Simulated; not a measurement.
# CH5FOSn: a spread of methods and bases

Aim: run CH5FOSn under a spread of inputs, and see what each costs and gives.

Program: an electronic-structure code, Gaussian basis. Level of theory: the settings change from run to run. These are calculated values, not measurements.

1 further run of the same task is left out (for a known fault of the program). Runs told in other sessions of the task aren't counted.

## (1) The geometry

An earlier PBE0-D4 in a triple-zeta def2 set relaxation fixed the geometry. Sn takes a core potential in def2 sets; no spin-orbit term is included.

9 atoms, charge 0, spin multiplicity 1.

Atoms are counted from 1 here; the program's logs count them from 0.

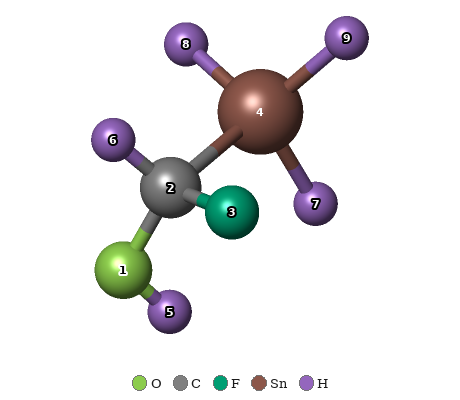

The geometry (oxygen green, carbon grey, fluorine teal, tin brown, hydrogen purple); atoms are numbered from 1 in the order of the file.

Coordinates:

| atom | x (Å) | y (Å) | z (Å) |
| --- | --- | --- | --- |
| O1 | 1.3057 | 0.8415 | -1.0426 |
| C2 | 0.5378 | 0.8557 | 0.0974 |
| F3 | -0.3508 | 1.9261 | 0.0629 |
| Sn4 | -0.6336 | -0.9739 | 0.4066 |
| H5 | 0.7664 | 0.5813 | -1.7962 |
| H6 | 1.2251 | 1.0454 | 0.9244 |
| H7 | -1.2014 | -1.4094 | -1.1482 |
| H8 | 0.3779 | -2.2076 | 1.0115 |
| H9 | -1.9386 | -0.7053 | 1.4671 |

## (2) PBE0-DH/STO-3G

Options: unrestricted orbitals, relativity set to none, the search for lower states set to off.

Contents of in.yaml:

```yaml
crystal:
  periodic: [false, false, false]
  atoms:
    - {symbol: O, position_ang: [1.305750, 0.841527, -1.042601]}
    - {symbol: C, position_ang: [0.537774, 0.855683, 0.097416]}
    - {symbol: F, position_ang: [-0.350804, 1.926096, 0.062886]}
    - {symbol: Sn, position_ang: [-0.633559, -0.973933, 0.406644]}
    - {symbol: H, position_ang: [0.766411, 0.581328, -1.796187]}
    - {symbol: H, position_ang: [1.225144, 1.045397, 0.924382]}
    - {symbol: H, position_ang: [-1.201421, -1.409448, -1.148215]}
    - {symbol: H, position_ang: [0.377896, -2.207625, 1.011486]}
    - {symbol: H, position_ang: [-1.938593, -0.705324, 1.467090]}
basis:
  gaussian: {orbitals: STO-3G}
magnetization: {spin_polarized: true, initial_magnetization: 0}
hamiltonian: {xc: {name: PBE0-DH}, pseudopotentials: {relativity: none}}
scf: {lower_state_search: off}
```

On the command line:

```bash
> dft run in.yaml --threads 4 --pin off --events-out ev --progress --plain --max-ram 10444MiB
```

What it wrote:

```text
Functional definition: PBE0-DH
  name "PBE0-DH"
  cite "Brémond & Adamo, J. Chem. Phys. 135, 024106 (2011) doi:10.1063/1.3604569"
  cite "Perdew, Burke & Ernzerhof, Phys. Rev. Lett. 77, 3865 (1996) doi:10.1103/PhysRevLett.77.3865"
  parameter a = 1/2
  parameter c = 1/8
  exchange = (1 - a)*pbe_x + a*exact_x
  correlation = (1 - c)*pbe_c + c*(mp2_os + mp2_ss)
these checks for a lower state are left out or cut short: stability, starts, cluster_reference, orbital_swaps, neighbouring_geometries, increment
655 factors; integrals over basis functions are off by at most 3.4e-5 eV
mean field evaluation 1: about -168108.5392 eV, gradient 1.7e1 eV
mean field evaluation 2: about -168108.5283 eV, gradient 1.7e1 eV
mean field evaluation 4: about -168110.4657 eV, gradient 7.4e-1 eV
mean field evaluation 8: about -168110.4685 eV, gradient 9.3e-3 eV
mean field -168110.46846440 eV, -6177.9457666987 hartree, gradient 4.5e-7 eV, S^2 0.000000; 0 other end points of the search recorded, 0 dependent functions left out
21 core orbitals not correlated: weight in the atoms' cores, before any rotation towards them, 1.000 or more for the frozen orbitals, at most 0.000 for the correlated occupied ones
reference -168110.46847451 eV, -6177.9457670701 hartree; 18, 18 occupied and 8, 8 virtual orbitals, 655 factors
second order -5.06906673 eV of doubles, -0.00000000 eV of singles
Total energy: -168111.10210785 eV, -6177.9690526659 hartree
Checks for a lower state left out: stability, starts, cluster_reference, orbital_swaps, neighbouring_geometries, increment
```

Run time: 0.6 s. Hardware: 4 threads of Arm Neoverse V2, shared host.

⟨S²⟩ 0.000.

## (3) B2PLYP/def2-TZVP

Set apart from the defaults: multiplicity 3, atoms shaken by 0.15 Å, relativity set to scalar, the search for lower states set to full.

Contents of in.yaml:

```yaml
crystal:
  periodic: [false, false, false]
  atoms:
    - {symbol: O, position_ang: [1.135118, 0.998757, -1.220135]}
    - {symbol: C, position_ang: [0.422751, 0.809263, 0.166790]}
    - {symbol: F, position_ang: [-0.421268, 1.750980, 0.083934]}
    - {symbol: Sn, position_ang: [-0.841730, -1.052462, 0.330293]}
    - {symbol: H, position_ang: [0.991639, 0.549682, -1.751514]}
    - {symbol: H, position_ang: [1.184695, 1.123883, 1.057268]}
    - {symbol: H, position_ang: [-1.189122, -1.468039, -1.243816]}
    - {symbol: H, position_ang: [0.515976, -2.167351, 1.126034]}
    - {symbol: H, position_ang: [-1.569784, -0.623241, 1.440956]}
basis:
  gaussian: {orbitals: def2-TZVP}
magnetization: {spin_polarized: true, initial_magnetization: 2}
hamiltonian: {xc: {name: B2PLYP}, pseudopotentials: {relativity: scalar}}
scf: {lower_state_search: full}
```

Same command.

What it wrote:

```text
Functional definition: B2PLYP
  name "B2PLYP"
  cite "Grimme, J. Chem. Phys. 124, 034108 (2006) doi:10.1063/1.2148954"
  cite "Becke, Phys. Rev. A 38, 3098 (1988) doi:10.1103/PhysRevA.38.3098"
  cite "Lee, Yang & Parr, Phys. Rev. B 37, 785 (1988) doi:10.1103/PhysRevB.37.785"
  parameter a = 0.53
  parameter c = 0.27
  exchange = (1 - a)*b88_x + a*exact_x
  correlation = (1 - c)*lyp_c + c*(mp2_os + mp2_ss)
1347 factors; integrals over basis functions are off by at most 9.8e-4 eV
mean field evaluation 1: about -11682.7406 eV, gradient 4.2e1 eV
mean field evaluation 2: about -11682.8515 eV, gradient 4.2e1 eV
mean field evaluation 4: about -11688.9430 eV, gradient 1.1e1 eV
mean field evaluation 8: about -11689.9333 eV, gradient 1.3e0 eV
mean field evaluation 16: about -11690.0161 eV, gradient 6.2e-2 eV
mean field evaluation 32: about -11690.0166 eV, gradient 7.3e-4 eV
mean field evaluation 64: about -11690.0050 eV, gradient 1.2e0 eV
mean field evaluation 96: about -11670.1339 eV, gradient 6.0e1 eV
mean field evaluation 128: about -11689.6799 eV, gradient 1.7e0 eV
mean field evaluation 160: about -11689.8482 eV, gradient 3.4e-1 eV
mean field evaluation 192: about -11690.0165 eV, gradient 1.4e-2 eV
mean field evaluation 224: about -11689.7995 eV, gradient 1.2e0 eV
mean field evaluation 256: about -11689.9533 eV, gradient 7.5e-1 eV
mean field evaluation 288: about -11690.0166 eV, gradient 6.2e-5 eV
mean field evaluation 320: about -11690.0166 eV, gradient 7.6e-3 eV
mean field evaluation 352: about -11689.9874 eV, gradient 7.9e-1 eV
mean field evaluation 384: about -11690.0166 eV, gradient 1.4e-5 eV
mean field -11690.01657958 eV, -429.6001855216 hartree, gradient 6.3e-6 eV, S^2 2.016818; 14 other end points of the search recorded, 0 dependent functions left out
7 core orbitals not correlated: weight in the atoms' cores, before any rotation towards them, 1.000 or more for the frozen orbitals, at most 0.000 for the correlated occupied ones
reference -11690.01676450 eV, -429.6001923175 hartree; 19, 17 occupied and 147, 149 virtual orbitals, 1347 factors
second order -31.79742337 eV of doubles, -0.00000000 eV of singles
Total energy: -11698.60206881 eV, -429.9156964315 hartree
Relativity: scalar
```

It took 33 s on 4 threads of Arm Neoverse V2, shared host; peak memory 0.62 GiB.

⟨S²⟩ 2.017.

## (4) wB97X/def2-SVPD

Set apart from the defaults: the search for lower states set to off.

Contents of in.yaml:

```yaml
crystal:
  periodic: [false, false, false]
  atoms:
    - {symbol: O, position_ang: [1.305750, 0.841527, -1.042601]}
    - {symbol: C, position_ang: [0.537774, 0.855683, 0.097416]}
    - {symbol: F, position_ang: [-0.350804, 1.926096, 0.062886]}
    - {symbol: Sn, position_ang: [-0.633559, -0.973933, 0.406644]}
    - {symbol: H, position_ang: [0.766411, 0.581328, -1.796187]}
    - {symbol: H, position_ang: [1.225144, 1.045397, 0.924382]}
    - {symbol: H, position_ang: [-1.201421, -1.409448, -1.148215]}
    - {symbol: H, position_ang: [0.377896, -2.207625, 1.011486]}
    - {symbol: H, position_ang: [-1.938593, -0.705324, 1.467090]}
basis:
  gaussian: {orbitals: def2-SVPD}
hamiltonian: {xc: {name: wB97X}}
scf: {lower_state_search: off}
```

Same command.

What it wrote:

```text
Functional definition: wB97X
  name "wB97X"
  cite "Chai & Head-Gordon, J. Chem. Phys. 128, 084106 (2008) doi:10.1063/1.2834918"
  cite "Becke, J. Chem. Phys. 107, 8554 (1997) doi:10.1063/1.475007"
  parameter omega = 0.3/bohr
  parameter cx = 0.157706
  parameter cx1 = 0.726479
  parameter cx2 = 1.04760
  parameter cx3 = -5.70635
  parameter cx4 = 13.2794
  parameter css1 = -4.33879
  parameter css2 = 18.2308
  parameter css3 = -31.7430
  parameter css4 = 17.2901
  parameter cos1 = 2.37031
  parameter cos2 = -11.3995
  parameter cos3 = 6.58405
  parameter cos4 = -3.78132
  # The coefficients of nought are those of the uniform gas.
  exchange = spin_sum(e_x_unif_sr(omega)*poly(b97_u_x, 1 - cx, cx1, cx2, cx3, cx4)) + cx*exact_x_sr(omega)
      + exact_x_lr(omega)
  correlation = spin_sum(e_c_pw_same_spin*poly(b97_u_same, 1, css1, css2, css3, css4))
      + integral(e_c_pw_opposite_spin*poly(b97_u_opposite, 1, cos1, cos2, cos3, cos4))
these checks for a lower state are left out or cut short: stability, starts, cluster_reference, orbital_swaps, neighbouring_geometries, increment
1241 factors; their error is unknown
488 factors; integrals over basis functions are off by at most 1.5e-5 eV
mean field evaluation 1: about -11705.1249 eV, gradient 4.2e1 eV
mean field evaluation 2: about -11705.1948 eV, gradient 4.5e1 eV
mean field evaluation 4: about -11708.2993 eV, gradient 1.2e0 eV
mean field evaluation 8: about -11708.2974 eV, gradient 3.6e-2 eV
mean field evaluation 16: about -11708.3406 eV, gradient 5.2e-5 eV
mean field -11708.34064365 eV, -430.2735824559 hartree, gradient 1.5e-6 eV, S^2 0.000000; 0 other end points of the search recorded, 0 dependent functions left out
reference -11708.34060280 eV, -430.2735809547 hartree; 25, 25 occupied and 113, 113 virtual orbitals, 1241 factors
Total energy: -11708.34060280 eV, -430.2735809547 hartree
Checks for a lower state left out: stability, starts, cluster_reference, orbital_swaps, neighbouring_geometries, increment
```

It took 2 s on 4 threads of Arm Neoverse V2, shared host.

## (5) wPBEh/def2-SVPD

Options: high accuracy.

Edit in.yaml of step 4 so:

```diff
@@ -14,3 +14,4 @@
   gaussian: {orbitals: def2-SVPD}
-hamiltonian: {xc: {name: wB97X}}
-scf: {lower_state_search: off}
+hamiltonian: {xc: {name: wPBEh}}
+accuracy: high
+output: {forces: true}
```

Launched as before.

What it wrote:

```text
Functional definition: wPBEh
  name "wPBEh"
  cite "Heyd, Scuseria & Ernzerhof, J. Chem. Phys. 118, 8207 (2003) doi:10.1063/1.1564060"
  cite "Krukau, Vydrov, Izmaylov & Scuseria, J. Chem. Phys. 125, 224106 (2006) doi:10.1063/1.2404663"
  cite "Heyd & Scuseria, J. Chem. Phys. 120, 7274 (2004) doi:10.1063/1.1668634"
  cite "Ernzerhof & Perdew, J. Chem. Phys. 109, 3313 (1998) doi:10.1063/1.476928"
  cite "Perdew, Burke & Ernzerhof, Phys. Rev. Lett. 77, 3865 (1996) doi:10.1103/PhysRevLett.77.3865"
  parent pbe
  parameter a = 0.25
  parameter omega = 0.11/bohr
  exchange = wpbe_x - a*pbe_x_sr(omega) + a*exact_x_sr(omega)
  correlation = pbe_c
3006 factors; integrals over basis functions are off by at most 3.4e-9 eV
168 factors; integrals over basis functions are off by at most 1.4e-9 eV
mean field evaluation 1: about -11699.2005 eV, gradient 4.5e1 eV
mean field evaluation 2: about -11692.5631 eV, gradient 7.4e1 eV
mean field evaluation 4: about -11702.9525 eV, gradient 4.2e0 eV
mean field evaluation 8: about -11703.1109 eV, gradient 2.1e-1 eV
mean field evaluation 16: about -11703.1110 eV, gradient 4.5e-5 eV
mean field -11703.11098220 eV, -430.0813959422 hartree, gradient 2.0e-8 eV, S^2 0.000000; 0 other end points of the search recorded, 0 dependent functions left out
the calculation of the forces begins
reference -11703.11098663 eV, -430.0813961050 hartree; 25, 25 occupied and 113, 113 virtual orbitals, 3006 factors
Total energy: -11703.11098663 eV, -430.0813961050 hartree
Atom 0 at     1.305750     0.841527    -1.042601 Å, force    -0.110722     0.003063     0.065027 eV/Å
Atom 1 at     0.537774     0.855683     0.097416 Å, force     0.074744     0.026214    -0.203681 eV/Å
Atom 2 at    -0.350804     1.926096     0.062886 Å, force    -0.039667     0.068490    -0.006374 eV/Å
Atom 3 at    -0.633559    -0.973933     0.406644 Å, force    -0.063095    -0.091797     0.018645 eV/Å
Atom 4 at     0.766411     0.581328    -1.796187 Å, force     0.041640    -0.001038    -0.077778 eV/Å
Atom 5 at     1.225144     1.045397     0.924382 Å, force     0.136055     0.058202     0.195810 eV/Å
Atom 6 at    -1.201421    -1.409448    -1.148215 Å, force    -0.030780    -0.021384    -0.081394 eV/Å
Atom 7 at     0.377896    -2.207625     1.011486 Å, force     0.060417    -0.064198     0.030853 eV/Å
Atom 8 at    -1.938593    -0.705324     1.467090 Å, force    -0.068592     0.022448     0.058892 eV/Å
Dipole moment:    -0.044459    -0.320301    -0.005028 e Å
```

Run time: 6.5 s. Hardware: 4 threads of Arm Neoverse V2, shared host; peak memory 0.7 GiB.

Largest force 0.245 eV/Å, dipole 1.55 D.

## (6) RPBE/def2-mTZVP

Options: D3(BJ) dispersion.

Edit in.yaml of step 5 so:

```diff
@@ -13,5 +13,3 @@
 basis:
-  gaussian: {orbitals: def2-SVPD}
-hamiltonian: {xc: {name: wPBEh}}
-accuracy: high
-output: {forces: true}
+  gaussian: {orbitals: def2-mTZVP}
+hamiltonian: {xc: {name: RPBE}, dispersion: d3bj}
```

Launched as before.

What it wrote:

```text
Functional definition: RPBE
  name "RPBE"
  cite "Hammer, Hansen & Nørskov, Phys. Rev. B 59, 7413 (1999) doi:10.1103/PhysRevB.59.7413"
  cite "Perdew, Burke & Ernzerhof, Phys. Rev. Lett. 77, 3865 (1996) doi:10.1103/PhysRevLett.77.3865"
  parameter kappa = 0.804
  parameter beta = 0.06672455060314922
  exchange = rpbe_x(kappa = kappa, mu = beta*pi^2/3)
  correlation = pbe_c(beta = beta)
1076 factors; their error is unknown
mean field evaluation 1: about -11710.0557 eV, gradient 5.7e1 eV
mean field evaluation 2: about -11684.8485 eV, gradient 1.2e2 eV
mean field evaluation 4: about -11715.8640 eV, gradient 1.1e1 eV
mean field evaluation 8: about -11716.0828 eV, gradient 2.5e-1 eV
mean field evaluation 16: about -11716.0563 eV, gradient 8.6e-5 eV
mean field -11716.05631256 eV, -430.5571280585 hartree, gradient 8.6e-5 eV, S^2 0.000000; 0 other end points of the search recorded, 0 dependent functions left out
reference -11716.05636463 eV, -430.5571299720 hartree; 25, 25 occupied and 88, 88 virtual orbitals, 1076 factors
Total energy: -11717.01240202 eV, -430.5922636981 hartree
```

Run time: 0.8 s. Hardware: 4 threads of Arm Neoverse V2, shared host.

## (7) CAM-B3LYP/def2-mTZVP

Set apart from the defaults: charge +1, multiplicity 2, restricted open-shell orbitals.

Edit in.yaml of step 6 so:

```diff
@@ -14,2 +14,4 @@
   gaussian: {orbitals: def2-mTZVP}
-hamiltonian: {xc: {name: RPBE}, dispersion: d3bj}
+total_charge: 1
+magnetization: {spin_polarized: false, initial_magnetization: 1}
+hamiltonian: {xc: {name: CAM-B3LYP}}
```

Same command.

What it wrote:

```text
Functional definition: CAM-B3LYP
  name "CAM-B3LYP"
  cite "Yanai, Tew & Handy, Chem. Phys. Lett. 393, 51 (2004) doi:10.1016/j.cplett.2004.06.011"
  cite "Iikura, Tsuneda, Yanai & Hirao, J. Chem. Phys. 115, 3540 (2001) doi:10.1063/1.1383587"
  cite "Becke, Phys. Rev. A 38, 3098 (1988) doi:10.1103/PhysRevA.38.3098"
  cite "Lee, Yang & Parr, Phys. Rev. B 37, 785 (1988) doi:10.1103/PhysRevB.37.785"
  cite "Vosko, Wilk & Nusair, Can. J. Phys. 58, 1200 (1980) doi:10.1139/p80-159"
  parameter alpha = 0.19
  parameter beta = 0.46
  parameter omega = 0.33/bohr
  parameter ac = 0.81
  # Exact exchange under (alpha + beta erf(omega r))/r, Becke's under what is left of 1/r.
  exchange = (1 - alpha - beta)*b88_x + beta*b88_x_sr(omega) + alpha*exact_x + beta*exact_x_lr(omega)
  correlation = (1 - ac)*vwn5_c + ac*lyp_c
1090 factors; their error is unknown
318 factors; integrals over basis functions are off by at most 1.7e-5 eV
mean field evaluation 1: about -11687.2077 eV, gradient 8.5e1 eV
mean field evaluation 2: about -11614.7516 eV, gradient 1.7e2 eV
mean field evaluation 4: about -11701.4847 eV, gradient 2.3e1 eV
mean field evaluation 8: about -11702.4660 eV, gradient 2.5e-1 eV
mean field evaluation 16: about -11702.5166 eV, gradient 1.8e-3 eV
mean field evaluation 32: about -11692.5093 eV, gradient 5.9e1 eV
mean field -11702.51659127 eV, -430.0595524784 hartree, gradient 2.5e-5 eV, S^2 0.750000; 2 other end points of the search recorded, 0 dependent functions left out
reference -11702.51672018 eV, -430.0595572159 hartree; 25, 24 occupied and 88, 89 virtual orbitals, 1090 factors
Total energy: -11702.51672018 eV, -430.0595572159 hartree
```

It took 3.2 s on 4 threads of Arm Neoverse V2, shared host.

## (8) B97M-V/def2-TZVPD

Options: relativity set to scalar, high accuracy.

Edit in.yaml of step 7 so:

```diff
@@ -13,5 +13,5 @@
 basis:
-  gaussian: {orbitals: def2-mTZVP}
-total_charge: 1
-magnetization: {spin_polarized: false, initial_magnetization: 1}
-hamiltonian: {xc: {name: CAM-B3LYP}}
+  gaussian: {orbitals: def2-TZVPD}
+hamiltonian: {xc: {name: B97M-V}, pseudopotentials: {relativity: scalar}}
+accuracy: high
+output: {forces: true}
```

Same command.

What it wrote:

```text
Functional definition: B97M-V
  name "B97M-V"
  cite "Mardirossian & Head-Gordon, J. Chem. Phys. 142, 074111 (2015) doi:10.1063/1.4907719"
  cite "Becke, J. Chem. Phys. 107, 8554 (1997) doi:10.1063/1.475007"
  cite "Vydrov & Van Voorhis, J. Chem. Phys. 133, 244103 (2010) doi:10.1063/1.3521275"
  # Of w^i u^j: cxij and so on, Table III.
  parameter cx00 = 1.000
  parameter cx01 = 1.308
  parameter cx02 = 1.901
  parameter cx10 = 0.416
  parameter cx11 = 3.070
  parameter css00 = 1.000
  parameter css02 = -1.855
  parameter css10 = -5.668
  parameter css32 = -20.497
  parameter css42 = -20.364
  parameter cos00 = 1.000
  parameter cos01 = 1.573
  parameter cos03 = -6.298
  parameter cos10 = 2.535
  parameter cos32 = -6.427
  parameter b = 6.0
  parameter c = 0.01
  gx(w, u) = cx00 + cx01*u + cx02*u^2 + (cx10 + cx11*u)*w
  gss(w, u) = css00 + css02*u^2 + css10*w + (css32*w^3 + css42*w^4)*u^2
  gos(w, u) = cos00 + cos01*u + cos03*u^3 + cos10*w + cos32*w^3*u^2
  exchange = spin_sum(e_x_unif_s*gx(b97_w, b97_u_x))
  correlation = spin_sum(e_c_pw_mod_same_spin*gss(b97_w, b97_u_same))
      + integral(e_c_pw_mod_opposite_spin*gos(b97_w_opposite, b97_u_opposite)) + vv10(b, c)
3870 factors; integrals over basis functions are off by at most 3.7e-9 eV
mean field evaluation 1: about -11712.5368 eV, gradient 5.2e1 eV
mean field evaluation 2: about -11698.2942 eV, gradient 9.7e1 eV
mean field evaluation 4: about -11717.6997 eV, gradient 7.2e0 eV
mean field evaluation 8: about -11717.7827 eV, gradient 4.8e-1 eV
mean field evaluation 16: about -11717.7832 eV, gradient 4.4e-5 eV
mean field -11717.78315699 eV, -430.6205884207 hartree, gradient 2.3e-8 eV, S^2 0.000000; 0 other end points of the search recorded, 0 dependent functions left out
the calculation of the forces begins
reference -11717.78316639 eV, -430.6205887661 hartree; 25, 25 occupied and 193, 193 virtual orbitals, 3870 factors
Total energy: -11717.78316639 eV, -430.6205887661 hartree
Relativity: scalar
Atom 0 at     1.305750     0.841527    -1.042601 Å, force     0.104360     0.054105    -0.120880 eV/Å
Atom 1 at     0.537774     0.855683     0.097416 Å, force     0.140750    -0.142310     0.245802 eV/Å
Atom 2 at    -0.350804     1.926096     0.062886 Å, force    -0.085774     0.149547    -0.030856 eV/Å
Atom 3 at    -0.633559    -0.973933     0.406644 Å, force    -0.007605     0.025100     0.022660 eV/Å
Atom 4 at     0.766411     0.581328    -1.796187 Å, force    -0.009303     0.010721     0.035420 eV/Å
Atom 5 at     1.225144     1.045397     0.924382 Å, force    -0.068441     0.023538    -0.156539 eV/Å
Atom 6 at    -1.201421    -1.409448    -1.148215 Å, force    -0.042991    -0.029789    -0.139235 eV/Å
Atom 7 at     0.377896    -2.207625     1.011486 Å, force     0.084054    -0.105831     0.051991 eV/Å
Atom 8 at    -1.938593    -0.705324     1.467090 Å, force    -0.115050     0.014919     0.091637 eV/Å
Dipole moment:    -0.019393    -0.271178    -0.017105 e Å
```

Run time: 43 s. Hardware: 4 threads of Arm Neoverse V2, shared host; peak memory 1.6 GiB.

Largest force 0.317 eV/Å, dipole 1.31 D.

## (9) All runs side by side

| level | charge | multiplicity | geometry | functions | energy (eV) | time |
| --- | --- | --- | --- | --- | --- | --- |
| PBE0-DH/STO-3G | 0 | 1 | relaxed | 47 | -168111.102 | 0.6 s |
| B2PLYP/def2-TZVP | 0 | 3 | shaken | 173 | -11698.602 | 33 s |
| wB97X/def2-SVPD | 0 | 1 | relaxed | 138 | -11708.341 | 2 s |
| wPBEh/def2-SVPD | 0 | 1 | relaxed | 138 | -11703.111 | 6.5 s |
| RPBE/def2-mTZVP | 0 | 1 | relaxed | 113 | -11717.012 | 0.8 s |
| CAM-B3LYP/def2-mTZVP | 1 | 2 | relaxed | 113 | -11702.517 | 3.2 s |
| B97M-V/def2-TZVPD | 0 | 1 | relaxed | 218 | -11717.783 | 43 s |

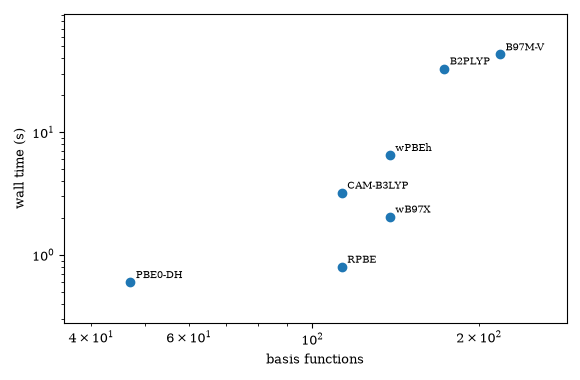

Wall time against the number of basis functions (shared host).

## (10) Outcome

```
                                         quantity                    value
                                             runs                        7
                                         quickest    PBE0-DH/STO-3G, 0.6 s
                                          slowest  B97M-V/def2-TZVPD, 43 s
spread of total energies, same state and geometry              156408.0 eV
                  dipole, same state and geometry           1.31 to 1.55 D
```

**Reading.** Run time spans a factor of 72, from PBE0-DH/STO-3G to B97M-V/def2-TZVPD. The jobs differ in tasks and options as well as level. The totals spread over 156408 eV; they can't be compared across methods or bases. Some of these runs are scalar-relativistic and others not, which shifts the totals of all-electron atoms past neon by several eV an atom and more; core potentials, where a basis has them, take the core out of the total altogether. At the PBE0-D4/def2-TZVP geometry and in the same state, the sound runs without point charges leave forces up to 0.32 eV/Å (B97M-V/def2-TZVPD).
